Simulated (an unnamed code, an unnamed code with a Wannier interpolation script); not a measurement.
# SiC (Moissanite): quasiparticle bands by Wannier interpolation

Wanted: quasiparticle gap and band widths of SiC (Moissanite) over the whole zone.

Main program and level: unnamed code; LDA, Wannier functions and G0W0, plane waves, PAW.

**What was measured.**

- Gap 3.33 eV: band gap at cryogenic temperature; bulk crystal (literature value) (quoted in “Silicon carbide diodes for neutron detection”, 2020, arxiv:2009.14696).

### Step 1. Starting point

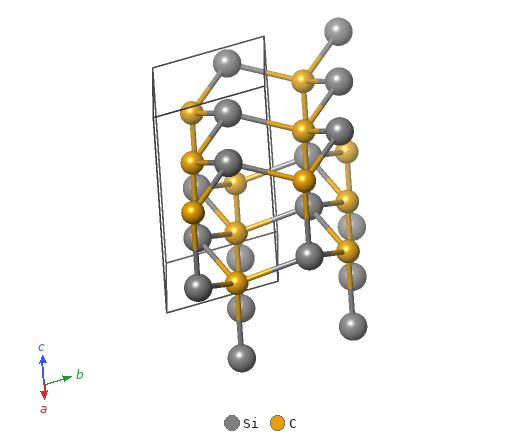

Start, viewed slightly off an axis; silicon grey, carbon orange. 3×2×1 cells are drawn. Some periodic images of atoms are drawn too.

Coordinates:

```cif
data_structure
_symmetry_space_group_name_H-M 'P6_3mc'
_symmetry_Int_Tables_number 186
_cell_length_a 3.0760
_cell_length_b 3.0760
_cell_length_c 5.0480
_cell_angle_alpha 90.000
_cell_angle_beta 90.000
_cell_angle_gamma 120.000
_cell_volume 41.36
loop_
_atom_site_label
_atom_site_type_symbol
_atom_site_symmetry_multiplicity
_atom_site_Wyckoff_symbol
_atom_site_fract_x
_atom_site_fract_y
_atom_site_fract_z
_atom_site_occupancy
Si1 Si 2 b 0.33333 0.66667 0.00000 1
C1 C 2 b 0.33333 0.66667 0.38500 1
```

The cell and positions come from the Crystallography Open Database and are kept as given unless a step says otherwise. The default PAW set here is soft_1. Its files were made with PBE; for other functionals the partial waves and projectors stay those of PBE.

### Step 2. LDA bands

Levels along a band path, at the cheap level, show where the edges lie and whether the meshes to come will hold them.

This step: DFT, LDA, plane waves, PAW.

Contents of input.yaml:

```yaml
crystal:
  lattice:
    - [3.076, 0.0, 0.0]
    - [-1.538, 2.66389414, 0.0]
    - [0.0, 0.0, 5.048]
  atoms:
    - { symbol: Si, position: [0.33333333, 0.66666667, 0.0] }
    - { symbol: Si, position: [0.66666667, 0.33333333, 0.5] }
    - { symbol: C, position: [0.33333333, 0.66666667, 0.385] }
    - { symbol: C, position: [0.66666667, 0.33333333, 0.885] }
kpoints:
  mp_grid: { grid: [9, 9, 4] }
  band_path:
    path:
      - [[0.0, 0.0, 0.0], [0.5, 0.0, 0.0], [0.33333333, 0.33333333, 0.0], [0.0, 0.0, 0.0], [0.0, 0.0, 0.5], [0.5, 0.0, 0.5], [0.33333333, 0.33333333, 0.5], [0.0, 0.0, 0.5]]
      - [[0.5, 0.0, 0.5], [0.5, 0.0, 0.0]]
      - [[0.33333333, 0.33333333, 0.5], [0.33333333, 0.33333333, 0.0]]
    npoints: 10
hamiltonian:
  xc: lda
  pseudopotentials: { kind: paw, paw: { folder: "./paw" } }
scf:
  occupations: { method: fermi_dirac, width: 0.02 }
  n_extra_bands: 30
output:
  eigenvalues: true
  fatbands: true
  write_density: true
  write_potential: true
  elf: true
  volumetric_format: npy
```

On the command line:

```bash
$ dft run input.yaml --threads 3 --pin off --max-ram 92160MiB --backend cuda --events-out ev --progress --plain --runs-dir out --devices 1 --max-vram 13GiB
```

Numbers of over 12 decimals in the logs are rounded to 6 here.

Log:

```text
Warning: <dir> the record states the generating functional pbe (its physics header spells it `PBE`), which answers neither for hamiltonian.xc's functional nor for the lda family's — results may be inconsistent (PPs are generated against a specific XC)
Warning: <dir> the record states the generating functional pbe (its physics header spells it `PBE`), which answers neither for hamiltonian.xc's functional nor for the lda family's — results may be inconsistent (PPs are generated against a specific XC)
scf.n_extra_bands = 30 over 8 filled bands (N_el = 16.0): the run solves 38 bands
GPUs: using 1 of 1 available (devices: 1).
Engine: dft, x86_64-unknown-linux-gnu
Pseudopotentials: kind: paw
Pseudopotential: Si, paw, valence charge 4, recommended cutoff 420 eV (normal), <dir>
Pseudopotential: C, paw, valence charge 4, recommended cutoff 420 eV (normal), <dir>
Functional definition: SPW92
  exchange = slater_x
  correlation = pw_c
device memory: the entry about to start is reckoned to put 1.9 GiB on a device that reports 73.0 GiB free (of which the cap on the GPU budget leaves the run 13.0 GiB)
GPU FFT provider: cuFFT
GPU libraries: cuBLAS 13.8.2, cuFFT 12.4.0, cuSOLVER 12.3.4
Crystal: 4 atoms, lattice volume = 41.364 Å³
Basis set: ecut = 420 eV, 785 PW (Γ)
Bands: 38, of which v1, the nominal top of the filled ones, is band 8 counted from 1 (7 counted from 0)
Symmetry: 12 space group operations
Space group: P63mc (ITA 186), of the structure as read, at distance tolerance 3.5e-5 Å
k-points: 36 of 324 (time reversal used)
Non-local potential: Si, projectors of the file, l = 0: 2, l = 1: 2, l = 2: 1
Non-local potential: C, projectors of the file, l = 0: 2, l = 1: 2, l = 2: 1
PAW form: soft (Blöchl's): semilocal exchange-correlation on the pseudo side does not see the compensation charge
PAW frozen core: Si, regenerated for the run's functional, and the local potential with it (the file was generated under x = pbe(κ = 0.804, μ = 0.219515), c = pbe(β = 0.066725))
PAW frozen core: C, regenerated for the run's functional, and the local potential with it (the file was generated under x = pbe(κ = 0.804, μ = 0.219515), c = pbe(β = 0.066725))
PAW one-centre angular grid: Si, 110 points (default); XC on 64 Gauss nodes
PAW one-centre angular grid: C, 110 points (default); XC on 64 Gauss nodes
Initial density: superposition of atomic densities (chi_scale 0.1, normalization cell, long waves kept (reshape's long-wave potential 0.00 eV rms))
Initial wavefunctions: pseudopotential atomic-orbital guess
GPU buffer pool allocated for 20736 grid points (all kernels)
GPU transforms: local potential and band sums: pruned to the plane-wave sphere, on 24×24×36
Functional: x = slater, c = lda
SCF iter   1: F=—  HF=-1707.467671 eV  |F-HF|=—  |Δ(HF+E_count)|=         —  Δρ=1.38e-1  dr2=9.59e0  ethr=3.10e-3  ⟨swp⟩=5.3  Hψ=6521  notcnv=0  defer=548
preconditioner: auto → none  [insulator: Δε(μ)=4.371 eV  Ē_g=27.142 eV  σ=0.020 eV  W_gap=1.00  n_scr=2 (ndim 8)  ℏωp=23.1 eV  f_vac=0.000  D(μ)=0.00/eV (n_scr^D=0)  ε∞_Penn≈1.7]
SCF iter   2: F=—  HF=-1704.884908 eV  |F-HF|=—  |Δ(HF+E_count)|=    2.58e0  Δρ=5.75e-2  dr2=1.66e0  ethr=3.10e-3  ⟨swp⟩=2.6  Hψ=2003  notcnv=0  defer=847
SCF iter   3: F=—  HF=-1704.355837 eV  |F-HF|=—  |Δ(HF+E_count)|=   5.29e-1  Δρ=2.93e-3  dr2=1.71e-3  ethr=3.10e-3  ⟨swp⟩=2.2  Hψ=1084  notcnv=0  defer=844
SCF iter   4: F=—  HF=-1704.356059 eV  |F-HF|=—  |Δ(HF+E_count)|=   2.22e-4  Δρ=3.99e-4  dr2=2.58e-5  ethr=1.07e-5  ⟨swp⟩=2.7  Hψ=1878  notcnv=0  defer=842
SCF iter   5: F=—  HF=-1704.356026 eV  |F-HF|=—  |Δ(HF+E_count)|=   3.27e-5  Δρ=4.16e-5  dr2=3.99e-7  ethr=1.61e-7  ⟨swp⟩=2.2  Hψ=921  notcnv=0  defer=842
SCF iter   6: F=-1704.356026 eV  HF=-1704.356026 eV  |F-HF|=3.23e-9  |Δ(HF+E_count)|=   2.75e-8  Δρ=5.54e-6  dr2=7.77e-9  ethr=6.25e-10  ⟨swp⟩=10.8  Hψ=10262  notcnv=0
SCF 1 converged in 6 iterations: F = -1704.356026 eV  dr2 = 7.77e-9
[...]
device memory: the entry about to start is reckoned to put 2.4 GiB on a device that reports 76.8 GiB free (of which the cap on the GPU budget leaves the run 13.0 GiB)
NSCF: frozen V_eff on 93 k-points, pencils in batches of 32, up to order 168
SCF converged after 6 iterations
Free energy (F): -1704.356026 eV
Harris-Foulkes:  -1704.356026 eV  (|F-HF|=3.23e-9)
Internal energy: -1704.356026 eV  (E = F + TS)
E sigma→0 (E₀):  -1704.356026 eV
Fermi energy:    10.643022 eV
--- Per-component energies (eV) ---
  E_band       = 54.134851
  E_kinetic    = 266.799090
  E_local      = -196.416974  (includes V_loc(G=0)·N_el)
  E_nonlocal   = 94.332510
  E_hartree    = 64.129441
  E_xc         = -209.812949
  E_vxc        = -217.485205  (∫ρ·V_xc dr)
  E_paw        = -1155.110682  (= ΣΔE_a)
  E_vpaw       = -21.353932  (= ΣTr[D̂ρ^β])
  E_aug_tail   = 0.000096  (compensation charges beyond the density's cutoff)
  E_ewald      = -568.570884
  E_core_change = 0.294327  (= ΣΔE_core)
  E_smearing   = -0.000000  (= −TS)
  E_closure    = -0.000000  (closes the sum)
  Σ components = -1704.356026   (vs F -1704.356026, Δ=0.00e0)
--- Band table (eV; the first three rows and the last of 36) ---
  k-point 0: bands = [... 4 lower, 7.9899, 9.2700, 9.2700, 9.5435, 14.1211, 15.5586, 15.9469, 15.9469, ... 26 higher]
  k-point 1: bands = [... 4 lower, 8.1540, 8.1540, 9.0557, 9.0557, 14.3959, 16.0697, 16.0697, 16.3034, ... 26 higher]
  k-point 2: bands = [... 4 lower, 8.5798, 8.5798, 8.5798, 8.5798, 15.1862, 15.1862, 16.6182, 16.6182, ... 26 higher]
  k-point 35: bands = [... 4 lower, 3.6564, 3.6564, 7.7894, 7.7894, 14.3048, 14.3048, 15.3992, 15.3992, ... 26 higher]
```

It took 18 s on 1 × NVIDIA H100 80GB HBM3 (shared by 6 runs) with 3 threads of AMD EPYC 7R13 (Zen 3), shared host; peak memory 0.89 GiB.

Numbers from this step:

```yaml
filled_bands: 8
gap: 2.213 eV
valence_top_at: Γ
conduction_bottom_at: K
least_direct_gap: 3.988 eV
```

The gap is indirect, with the least direct gap 1.78 eV higher.

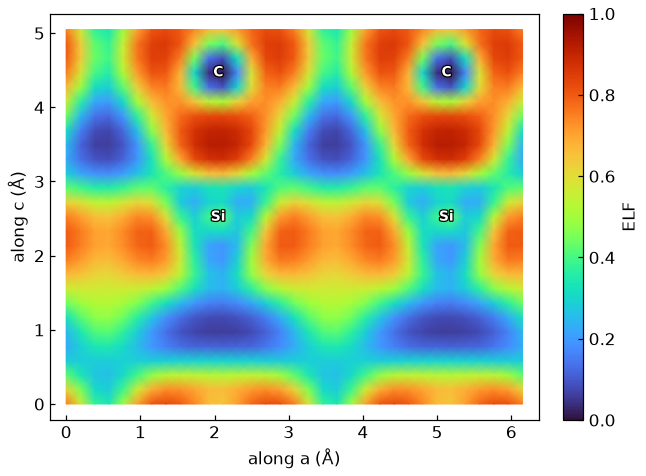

ELF in the ac plane at fractional y = 0.333, with atoms of Si and C within 0.2 Å of it. It is the smooth field of the valence electrons, not physical close to the nuclei.

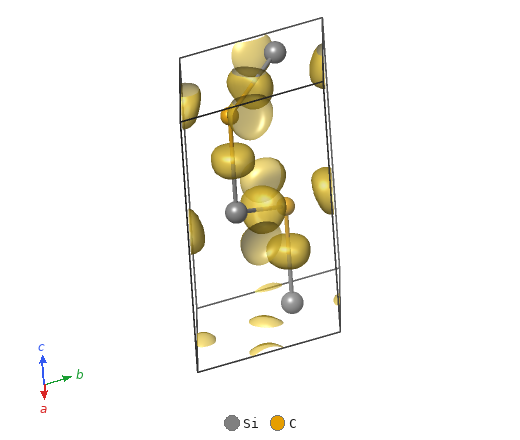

Surface of ELF = 0.85.

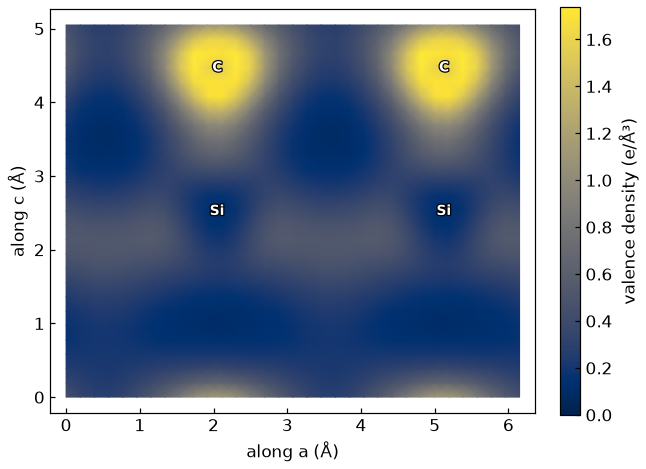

Valence density in the ac plane at fractional y = 0.333, with atoms of Si and C within 0.2 Å of it. It is the smooth field of the valence electrons, not physical close to the nuclei.

### Step 3. Wannier functions (C:2s C:2p Si:3p) on 9×9×4

Localised functions give a small Hamiltonian that interpolates between mesh points at no cost.

This step: maximally localised Wannier functions, LDA, plane waves, PAW.

input.yaml, the sections that differ from step 2:

```yaml
kpoints:
  mp_grid: { grid: [9, 9, 4] }
scf:
  occupations: { method: fixed }
  n_extra_bands: 30
output:
  wannier:
    kmesh: [9, 9, 4]
    projections:
      - { species: C, l: s, shell: 2 }
      - { species: C, l: p, shell: 2 }
      - { species: Si, l: p, shell: 3 }
    minimise: true
    write_hr: true
    seedname: w
    conv_tol: 1.0e-07
    max_iter: 4000
    disentanglement:
      window: [0.68, 23.95]
      frozen_window: [0.68, 14.76]
      conv_tol: 1.0e-08
# crystal, hamiltonian: as in step 2
```

Log:

```text
[...]
GPUs: using 1 of 1 available (devices: 1).
[...]
GPU FFT provider: cuFFT
GPU libraries: cuBLAS 13.8.2, cuFFT 12.4.0, cuSOLVER 12.3.4
Crystal: 4 atoms, lattice volume = 41.364 Å³
Basis set: ecut = 420 eV, 785 PW (Γ)
Bands: 38, of which v1, the nominal top of the filled ones, is band 8 counted from 1 (7 counted from 0)
Symmetry: 12 space group operations
[...]
k-points: 36 of 324 (time reversal used)
[...]
GPU buffer pool allocated for 20736 grid points (all kernels)
[...]
SCF iter   1: F=—  HF=-1707.467648 eV  |F-HF|=—  |Δ(HF+E_count)|=         —  Δρ=1.38e-1  dr2=9.60e0  ethr=3.10e-3  ⟨swp⟩=4.3  Hψ=5218  notcnv=0  defer=877
[...]
SCF iter   7: F=-1704.356026 eV  HF=-1704.356026 eV  |F-HF|=2.61e-9  |Δ(HF+E_count)|=   8.97e-8  Δρ=6.55e-6  dr2=7.77e-9  ethr=6.25e-10  ⟨swp⟩=2.0  Hψ=1800  notcnv=0
SCF 1 converged in 7 iterations: F = -1704.356026 eV  dr2 = 7.77e-9
[...]
NSCF: frozen V_eff on 36 k-points
the band table was solved once the SCF had ended and its energy, with any forces and stress, was formed, with the checks that follow a solve (5215 applications of the Hamiltonian). They found nothing against the state; the energy, forces and stress were not computed again (output.eigenvalues in the input reference)
[...]
NSCF: frozen V_eff on 40 k-points, pencils in batches of 32, up to order 152
the Wannier pass solved 40 of the 324 points of its mesh, and has the states at the others by symmetry: states obtained by the crystal's operations at points that were solved too leave a residual of 2.29e-13 eV (read by the count's bands and the next), within 6.67e-6 eV
SCF converged after 7 iterations
Free energy (F): -1704.356026 eV
[...]
Internal energy: -1704.356026 eV  (E = F + TS)
E sigma→0 (E₀):  -1704.356026 eV
Fermi energy:    9.543427 eV
[...]
--- Band table (eV; the first three rows and the last of 36) ---
  k-point 0: bands = [... 4 lower, 7.9899, 9.2700, 9.2700, 9.5434, 14.1211, 15.5586, 15.9468, 15.9468, ... 26 higher]
  k-point 1: bands = [... 4 lower, 8.1540, 8.1540, 9.0557, 9.0557, 14.3959, 16.0696, 16.0696, 16.3034, ... 26 higher]
  k-point 2: bands = [... 4 lower, 8.5797, 8.5797, 8.5797, 8.5797, 15.1862, 15.1862, 16.6182, 16.6182, ... 26 higher]
  k-point 35: bands = [... 4 lower, 3.6563, 3.6563, 7.7894, 7.7894, 14.3048, 14.3048, 15.3992, 15.3992, ... 26 higher]
Wannier search: line search 1 of at most 4000: gauge-dependent spread (as the search counts it) 19.8434114 Å², largest recent change 4.6e0 Å² and fall left 7.8e0 Å² against conv_tol 1.0e-7 Å², 0 stops escaped
WARN: <dir> 936 periodic images of 924 elements of H(R) lie 4.88e-4 to 1.95e-3 Å beyond their element's nearest image, near the 9.77e-4 Å window within which an element is shared among its images; whether they share it moves the interpolated H(k) by 5.6e-3 eV (Frobenius norm, root mean square over the Brillouin zone); at the model's own mesh points H(k) does not change
```

It took 24 s on 1 × NVIDIA H100 80GB HBM3 (shared by 6 runs) with 3 threads; peak memory 0.95 GiB; 6.8 s of CPU time.

This step gave:

```
gauge-invariant spread     : 22.18 Å²
diagonal spread            : 0.1749 Å²
off-diagonal spread        : 2.470 Å²
total spread               : 24.82 Å²
least projectability       : 0.001169
localisation steps         : 34
disentanglement steps      : 105
r.m.s. interpolation error : 0.005435 eV
r.m.s. error near the gap  : 0.004715 eV
```

Near the gap the model misses directly solved bands by 4.7 meV r.m.s. and by 33 meV at most in the window tested. This tests the starting bands, not the corrections carried with them.

Wannier functions, by row:

```
function   x (Å)  y (Å)  z (Å)  spread (Å²)  nearest atom  distance (Å)
       1   0.679  2.168  0.327         2.04           Si1          0.85
       2   0.859  0.496  2.851         2.04           Si2          0.85
       3       0  1.776  1.884        1.389            C3         0.059
       4       0  1.759   1.98        1.425            C3         0.041
       5       0  1.794   1.98        1.425            C3         0.041
       6   1.538  0.888  4.408        1.389            C4         0.059
       7   1.538  0.905  4.504        1.425            C4         0.041
       8   1.538   0.87  4.504        1.425            C4         0.041
       9       0  1.776  -0.92        2.052           Si1          0.92
      10  -0.679  2.168  0.327         2.04           Si1          0.85
      11       0  0.992  0.327         2.04           Si1          0.85
      12   1.538  0.888  1.604        2.052           Si2          0.92
      13   2.217  0.496  2.851         2.04           Si2          0.85
      14   1.538  1.672  2.851         2.04           Si2          0.85
```

Frozen up to 5.21 eV; above it the model need not follow the bands. The electronic bands at the labelled points (eV, zero at the valence-band top):

```
    point  band 5  band 6  band 7  band 8  band 9  band 10  band 11  band 12
        Γ   -1.55   -0.27   -0.27    0.00    4.58     6.02     6.41     6.41
        M   -5.44   -3.54   -3.29   -1.49    2.50     4.12     7.10     7.28
        K   -6.48   -4.13   -4.05   -4.05    2.21     7.85     8.62     8.62
        Γ   -1.55   -0.27   -0.27    0.00    4.58     6.02     6.41     6.41
        A   -0.96   -0.96   -0.96   -0.96    5.64     5.64     7.07     7.07
        L   -2.69   -2.69   -2.34   -2.34    3.10     3.10     4.87     4.87
        H   -5.89   -5.89   -1.75   -1.75    4.76     4.76     5.86     5.86
        A   -0.96   -0.96   -0.96   -0.96    5.64     5.64     7.07     7.07
jump to L   -2.69   -2.69   -2.34   -2.34    3.10     3.10     4.87     4.87
        M   -5.44   -3.54   -3.29   -1.49    2.50     4.12     7.10     7.28
jump to H   -5.89   -5.89   -1.75   -1.75    4.76     4.76     5.86     5.86
        K   -6.48   -4.13   -4.05   -4.05    2.21     7.85     8.62     8.62
```

The same for Kohn-Sham, solved directly:

```
point  band 5  band 6  band 7  band 8  band 9  band 10  band 11  band 12
    Γ   -1.55   -0.27   -0.27    0.00    4.58     6.02     6.40     6.40
    M   -5.44   -3.55   -3.29   -1.49    2.50     4.13     6.66     7.13
    K   -6.48   -4.13   -4.05   -4.05    2.21     7.85     8.54     8.54
    Γ   -1.55   -0.27   -0.27    0.00    4.58     6.02     6.40     6.40
    A   -0.96   -0.96   -0.96   -0.96    5.64     5.64     7.07     7.07
    L   -2.69   -2.69   -2.34   -2.34    3.10     3.10     4.90     4.90
    H   -5.89   -5.89   -1.75   -1.75    4.76     4.76     5.86     5.86
    A   -0.96   -0.96   -0.96   -0.96    5.64     5.64     7.07     7.07
    L   -2.69   -2.69   -2.34   -2.34    3.10     3.10     4.90     4.90
    M   -5.44   -3.55   -3.29   -1.49    2.50     4.13     6.66     7.13
    H   -5.89   -5.89   -1.75   -1.75    4.76     4.76     5.86     5.86
    K   -6.48   -4.13   -4.05   -4.05    2.21     7.85     8.54     8.54
```

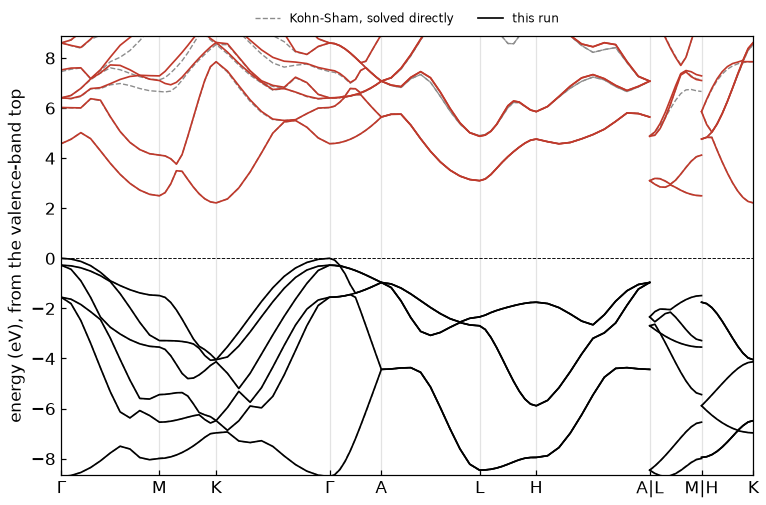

Electronic bands along the path; lines of filled and empty bands in two colours; dashed: Kohn-Sham, solved directly.

(Part 1 of 2 ends here.)

[Paths, hosts, dates, memory and timing lines, banners, echoed tables and standing remarks are left out of the program output.]

[Logs are printed without paths, hosts, clocks, repeated set-up lines and the standing remarks that a program may print on its own settings, such as how far it seeks lower states.]

[Runs of the session that timed out or met a known fault of the program may be left out.]

[Hosts, paths, dates, database ids (printed as entryN), source tags and the programs' standing remarks are cut or masked in the printed files.]
